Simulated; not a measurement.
# Re⁺: atomic calculation

- system: the Re⁺ ion in the configuration [Xe] 4f14 5d5 6s1 (open shells shared over both j by 2j + 1).
- method: Dirac Kohn-Sham, PBE, spin-unpolarised, spherical densities, finite nucleus (the in-house radial solver)

The input:
```
Z 75
configuration [Xe] 4f14 5d5 6s1
relativity Dirac
functional pbe,pbe
spin unpolarised
j_filling average
nucleus finite rms 5.3698 fm
c 137.035999084
```

Energies in input and log are in hartree, lengths in bohr (the nuclear radius in fm).

The program's output:
```
1s1/2   1   2.0000       -2629.04635843
2s1/2   1   2.0000        -455.76415455
2p1/2   1   2.0000        -436.20727401
2p3/2   1   4.0000        -383.30233892
3s1/2   1   2.0000        -105.72966070
3p1/2   1   2.0000         -96.97788727
3p3/2   1   4.0000         -85.48891009
3d3/2   1   4.0000         -70.75678715
3d5/2   1   6.0000         -68.26278926
4s1/2   1   2.0000         -22.28793096
4p1/2   1   2.0000         -18.63249506
4p3/2   1   4.0000         -15.95238918
4d3/2   1   4.0000          -9.94356703
4d5/2   1   6.0000          -9.44833184
4f5/2   1   6.0000          -1.88711561
4f7/2   1   8.0000          -1.79481582
5s1/2   1   2.0000          -3.40938629
5p1/2   1   2.0000          -2.30501032
5p3/2   1   4.0000          -1.90209084
5d3/2   1   2.0000          -0.49634943
5d5/2   1   3.0000          -0.46222848
6s1/2   1   1.0000          -0.46596995
Etot -16714.615903649854
Ekin 18891.986434624378
Encl -41786.24020222759
Eh 6512.309213889094
Exc -332.6713499357309
err 5.64404084246093e-09
it 15
```

Slater integrals of the outer shells (hartree):

| integral | value |
| --- | --- |
| F0(5d5/2,5d5/2) | 0.4835 |
| F2(5d5/2,5d5/2) | 0.2451 |
| F4(5d5/2,5d5/2) | 0.1598 |
| F0(5d5/2,6s1/2) | 0.3634 |
| G2(5d5/2,6s1/2) | 0.1061 |
| F0(5d5/2,5d3/2) | 0.4924 |
| F2(5d5/2,5d3/2) | 0.2497 |
| F4(5d5/2,5d3/2) | 0.1629 |
| G0(5d5/2,5d3/2) | 0.4912 |
| G2(5d5/2,5d3/2) | 0.2494 |
| G4(5d5/2,5d3/2) | 0.1628 |
| F0(5d5/2,4f7/2) | 0.6365 |
| F2(5d5/2,4f7/2) | 0.1381 |
| F4(5d5/2,4f7/2) | 0.0633 |

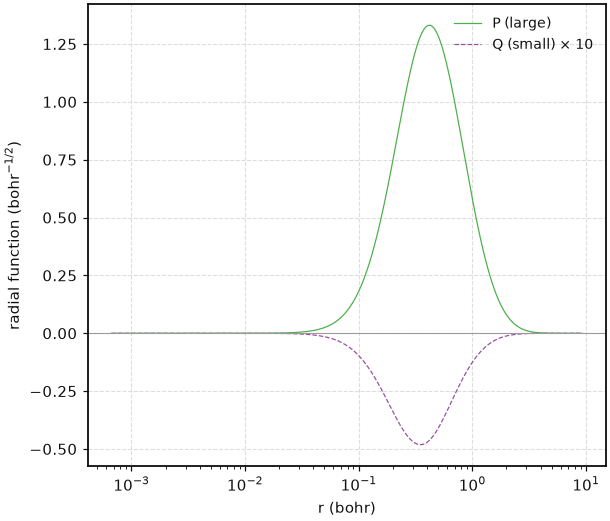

The large and small radial components of one occupied spinor. It is 4f7/2. The spinor has κ = −4: the large component has l = 3 and 0 radial nodes, the small one has l = 4. The small component carries 0.10 % of the norm; ⟨r⟩ = 0.585 bohr and the eigenvalue is −48.8 eV. The nodes of P give n − l − 1 and its extent picks the shell; Q has as many nodes as P for κ < 0 and one more for κ > 0.

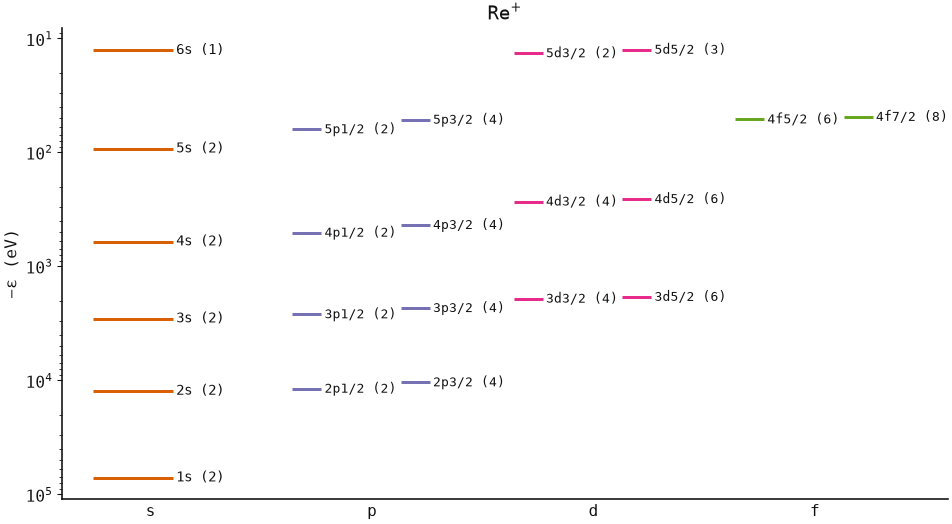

All occupied levels, on a logarithmic scale of binding energy, are drawn by angular momentum (occupations in brackets, the lower j at the left of each column). The highest occupied level is 5d5/2 at −12.6 eV. The highest 5 occupied levels, from the top down, are 5d5/2 (−12.6 eV), 6s (−12.7 eV), 5d3/2 (−13.5 eV), 4f7/2 (−48.8 eV), 4f5/2 (−51.4 eV). Spin-orbit splittings: 5d 0.928 eV, 4f 2.51 eV, 5p 11.0 eV, 4d 13.5 eV.

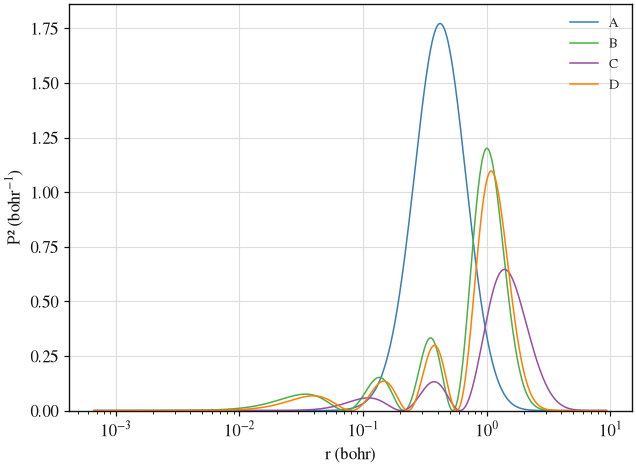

The radial probability densities P² (large components) of 5p3/2, 5d3/2, 4f7/2 and 5p1/2. A is 4f7/2; B is 5p1/2; C is 5d3/2; D is 5p3/2. 4f7/2: outer maximum at 0.419 bohr, ⟨r⟩ = 0.585 bohr, 0 nodes, eigenvalue −48.8 eV; 5p1/2: outer maximum at 1.00 bohr, ⟨r⟩ = 1.14 bohr, 3 nodes, eigenvalue −62.7 eV; 5p3/2: outer maximum at 1.09 bohr, ⟨r⟩ = 1.24 bohr, 3 nodes, eigenvalue −51.8 eV; 5d3/2: outer maximum at 1.39 bohr, ⟨r⟩ = 1.81 bohr, 2 nodes, eigenvalue −13.5 eV.

Key numbers:

```
                       quantity                      value
                        outcome                  converged
                   total energy        −16714.6159 hartree
                 kinetic energy         18891.9864 hartree
        electron–nucleus energy        −41786.2402 hartree
                 Hartree energy          6512.3092 hartree
    exchange–correlation energy        −332.671350 hartree
radius at density 0.001 e/bohr³                  4.24 bohr
                 SCF iterations                         15
                       hardware  1 CPU thread, shared host
```

Timing: the run behind this needed 0.13 s on one thread (processor not recorded).
